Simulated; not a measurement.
**C3H3FO: trial inputs and their diagnosis**

Aim: try 3 inputs for C3H3FO as typed, read how each ends, and find what has to change.

The runs use an electronic-structure code, Gaussian basis; the settings change from run to run.

## (1) The geometry

The geometry comes from an earlier relaxation with PBE0-D4 in a triple-zeta def2 set; it is a stationary point, not always the lowest conformer.

8 atoms, charge 0, spin multiplicity 1.

Atoms are counted from 1 here; the program's logs count them from 0.

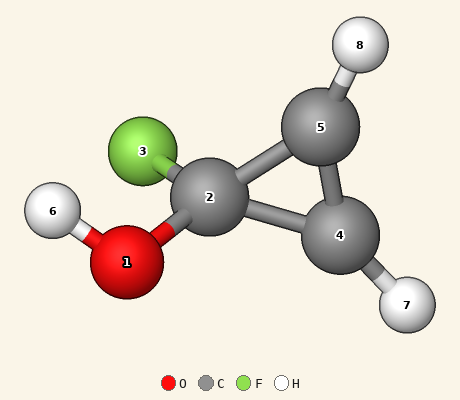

The structure; oxygen red, carbon grey, fluorine green, hydrogen white; atoms are numbered from 1 in the order of the file.

## (2) Try 1

Contents of in.yaml:

```yaml
crystal:
  periodic: [false, false, false]
  atoms:
    - {symbol: O, position_ang: [0.870092, 0.545821, 1.201378]}
    - {symbol: C, position_ang: [-0.110345, 0.034098, 0.388305]}
    - {symbol: F, position_ang: [0.468394, -0.984949, -0.294987]}
    - {symbol: C, position_ang: [0.168394, -0.984949, -0.594987]}
    - {symbol: C, position_ang: [-0.174914, 0.190447, -1.055234]}
    - {symbol: H, position_ang: [0.529118, 1.344497, 1.617273]}
    - {symbol: H, position_ang: [0.466102, -2.000935, -0.800248]}
    - {symbol: H, position_ang: [-0.359922, 0.817317, -1.913414]}
basis:
  gaussian: {orbitals: aug-cc-pVTZ, fitting: {mean_field: cc-pVTZ-jkfit}}
total_charge: -1
magnetization: {spin_polarized: true, initial_magnetization: 1}
hamiltonian: {xc: {name: wB97}}
output: {forces: true}
```

On the command line:

```bash
$ dft run in.yaml --threads 2 --pin off --events-out ev --progress --plain --max-ram 4352MiB
```

Standard output:

```text
Functional definition: wB97
  name "wB97"
  cite "Chai & Head-Gordon, J. Chem. Phys. 128, 084106 (2008) doi:10.1063/1.2834918"
  cite "Becke, J. Chem. Phys. 107, 8554 (1997) doi:10.1063/1.475007"
  parameter omega = 0.4/bohr
  parameter cx1 = 1.13116
  parameter cx2 = -2.74915
  parameter cx3 = 12.0900
  parameter cx4 = -5.71642
  parameter css1 = -2.55352
  parameter css2 = 11.8926
  parameter css3 = -26.9452
  parameter css4 = 17.0927
  parameter cos1 = 3.99051
  parameter cos2 = -17.0066
  parameter cos3 = 1.07292
  parameter cos4 = 8.88211
  # The coefficients of nought are those of the uniform gas.
  exchange = spin_sum(e_x_unif_sr(omega)*poly(b97_u_x, 1, cx1, cx2, cx3, cx4)) + exact_x_lr(omega)
  correlation = spin_sum(e_c_pw_same_spin*poly(b97_u_same, 1, css1, css2, css3, css4))
      + integral(e_c_pw_opposite_spin*poly(b97_u_opposite, 1, cos1, cos2, cos3, cos4))
485 factors; integrals over basis functions are off by at most 6.5e-1 eV
485 factors; integrals over basis functions are off by at most 9.6e-3 eV
mean field evaluation 1: about -7616.9913 eV, gradient 8.4e1 eV
mean field evaluation 2: about -7620.1602 eV, gradient 6.5e1 eV
mean field evaluation 4: about -7629.8799 eV, gradient 4.3e0 eV
mean field evaluation 8: about -7630.1794 eV, gradient 6.6e-1 eV
mean field evaluation 16: about -7630.2527 eV, gradient 8.3e-2 eV
mean field evaluation 32: about -7630.2530 eV, gradient 8.0e-5 eV
mean field -7630.25300373 eV, -280.4066259158 hartree, gradient 1.7e-5 eV, S^2 0.759771; 4 other end points of the search recorded, 0 dependent functions left out
the calculation of the forces begins
reference -7630.25299550 eV, -280.4066256135 hartree; 20, 19 occupied and 279, 280 virtual orbitals, 485 factors
Total energy: -7630.25299550 eV, -280.4066256135 hartree
Atom 0 at     0.870092     0.545821     1.201378 Å, force     2.180283     2.158347     1.226392 eV/Å
Atom 1 at    -0.110345     0.034098     0.388305 Å, force   -16.008628    25.785058    19.239476 eV/Å
Atom 2 at     0.468394    -0.984949    -0.294987 Å, force  1250.021287   -13.240416  1242.133487 eV/Å
Atom 3 at     0.168394    -0.984949    -0.594987 Å, force -1229.751868    -7.112374 -1246.479814 eV/Å
Atom 4 at    -0.174914     0.190447    -1.055234 Å, force    -4.578276    12.085127    -6.674617 eV/Å
Atom 5 at     0.529118     1.344497     1.617273 Å, force     0.172890     0.000913     0.102302 eV/Å
Atom 6 at     0.466102    -2.000935    -0.800248 Å, force    -0.834436   -19.217070    -9.786214 eV/Å
Atom 7 at    -0.359922     0.817317    -1.913414 Å, force    -1.201251    -0.459586     0.238986 eV/Å
Dipole moment:     0.131418     0.319814     0.042989 e Å
```

It took 33 s on 2 threads of Arm Neoverse V2, shared host; peak memory 0.89 GiB.

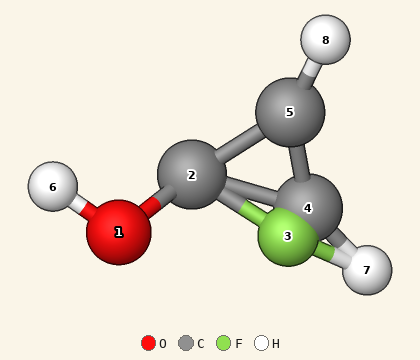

The geometry of this input.

**Diagnosis.** The run converged, but a converged run isn't a right one. One atom was put on top of another. The shortest distance is 0.42 Å (F3–C4), against 0.96 Å in the relaxed molecule. It also asks for charge -1 and multiplicity 2, another species or state than the molecule above. Its energy is no property of the relaxed molecule. To mend it, restore the atom's position, and set charge and spin to those of the species named.

## (3) Try 2

Contents of in.yaml:

```yaml
crystal:
  periodic: [false, false, false]
  atoms:
    - {symbol: O, position_ang: [1.613582, 0.972322, 2.173801]}
    - {symbol: C, position_ang: [-0.220998, 0.091907, 0.785961]}
    - {symbol: F, position_ang: [-2.545540, -0.016279, 2.108645]}
    - {symbol: C, position_ang: [0.285351, -1.859796, -1.179175]}
    - {symbol: C, position_ang: [-0.296244, 0.306668, -2.064658]}
    - {symbol: H, position_ang: [0.896122, 2.607515, 3.087220]}
    - {symbol: H, position_ang: [0.798914, -3.725988, -1.548561]}
    - {symbol: H, position_ang: [-0.650773, 1.585169, -3.563304]}
basis:
  gaussian: {orbitals: aug-cc-pVDZ, fitting: {mean_field: def2-universal-jkfit}, point_charges: [{charge: 1.00, position_ang: [5.478, -0.919, 0.168]}]}
hamiltonian: {xc: {name: wB97X}}
```

Same command.

Standard output:

```text
Functional definition: wB97X
  name "wB97X"
  cite "Chai & Head-Gordon, J. Chem. Phys. 128, 084106 (2008) doi:10.1063/1.2834918"
  cite "Becke, J. Chem. Phys. 107, 8554 (1997) doi:10.1063/1.475007"
  parameter omega = 0.3/bohr
  parameter cx = 0.157706
  parameter cx1 = 0.726479
  parameter cx2 = 1.04760
  parameter cx3 = -5.70635
  parameter cx4 = 13.2794
  parameter css1 = -4.33879
  parameter css2 = 18.2308
  parameter css3 = -31.7430
  parameter css4 = 17.2901
  parameter cos1 = 2.37031
  parameter cos2 = -11.3995
  parameter cos3 = 6.58405
  parameter cos4 = -3.78132
  # The coefficients of nought are those of the uniform gas.
  exchange = spin_sum(e_x_unif_sr(omega)*poly(b97_u_x, 1 - cx, cx1, cx2, cx3, cx4)) + cx*exact_x_sr(omega)
      + exact_x_lr(omega)
  correlation = spin_sum(e_c_pw_same_spin*poly(b97_u_same, 1, css1, css2, css3, css4))
      + integral(e_c_pw_opposite_spin*poly(b97_u_opposite, 1, cos1, cos2, cos3, cos4))
433 factors; integrals over basis functions are off by at most 6.0e-1 eV
433 factors; integrals over basis functions are off by at most 2.8e-3 eV
mean field evaluation 1: about -7861.0504 eV, gradient 9.1e1 eV
mean field evaluation 2: about -7188.1937 eV, gradient 3.1e2 eV
mean field evaluation 4: about -7878.3672 eV, gradient 4.9e1 eV
mean field evaluation 8: about -7884.6663 eV, gradient 6.1e0 eV
mean field evaluation 16: about -7884.7921 eV, gradient 3.4e-2 eV
mean field evaluation 32: about -7884.7925 eV, gradient 2.1e-4 eV
mean field -7884.79253034 eV, -289.7607809857 hartree, gradient 9.1e-6 eV, S^2 0.000000; 4 other end points of the search recorded, 0 dependent functions left out
reference -7884.79246204 eV, -289.7607784757 hartree; 19, 19 occupied and 123, 123 virtual orbitals, 433 factors
Total energy: -7884.79246204 eV, -289.7607784757 hartree
```

Run time: 9 s. Hardware: 2 threads of Arm Neoverse V2, shared host; peak memory 0.27 GiB.

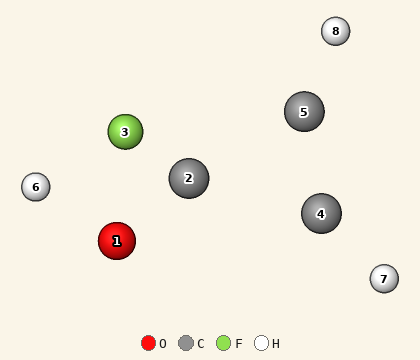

The geometry of this input.

Diagnosis: It ended without an error, which proves nothing about the input. The coordinates are in bohr but typed as ångström. The shortest distance is 1.97 Å (C4–H7), against 0.96 Å in the relaxed molecule. Its energy is no property of the relaxed molecule. Fix: take the coordinates from the file in ångström, and remove the point charge.

## (4) Try 3

Contents of in.yaml:

```yaml
crystal:
  periodic: [false, false, false]
  atoms:
    - {symbol: O, position_ang: [0.870092, 0.545821, 1.201378]}
    - {symbol: C, position_ang: [-0.110345, 0.034098, 0.388305]}
    - {symbol: F, position_ang: [-1.296324, -0.003494, 1.101228]}
    - {symbol: C, position_ang: [0.168394, -0.984949, -0.594987]}
    - {symbol: C, position_ang: [-0.174914, 0.190447, -1.055234]}
    - {symbol: H, position_ang: [0.529118, 1.344497, 1.617273]}
    - {symbol: H, position_ang: [0.466102, -2.000935, -0.800248]}
    - {symbol: H, position_ang: [-0.359922, 0.817317, -1.913414]}
basis:
  gaussian: {orbitals: 6-31G}
magnetization: {spin_polarized: true, initial_magnetization: 1}
hamiltonian: {xc: {name: HF}}
correlation: {method: rpa, electrons: all}
```

The command is unchanged.

Standard output:

```text
Error: a molecule whose nuclei and cores have a total charge of 38 cannot have a net charge of 0 together with 1 unpaired electrons
```

Wall time 0.05 s (2 threads of Arm Neoverse V2, shared host).

**Diagnosis.** Refused before any calculation. The number of unpaired electrons doesn't fit the electron count. Fix: make charge and initial_magnetization agree: an even electron count takes an even number of unpaired electrons.

## (5) Summary

```csv
try,level,ended,cause,time
1,wB97/aug-cc-pVTZ,converged,one atom was put on top of another,33 s
2,wB97X/aug-cc-pVDZ,converged,the coordinates are in bohr but typed as ångström,9 s
3,RPA/6-31G,refused,the number of unpaired electrons doesn't fit the electron count,0.05 s
```

2 converged, 1 refused. A refusal costs next to no computing time. The dangerous case is the input that converges on a wrong geometry, charge, spin, basis or grid: often only a look at the input shows it.
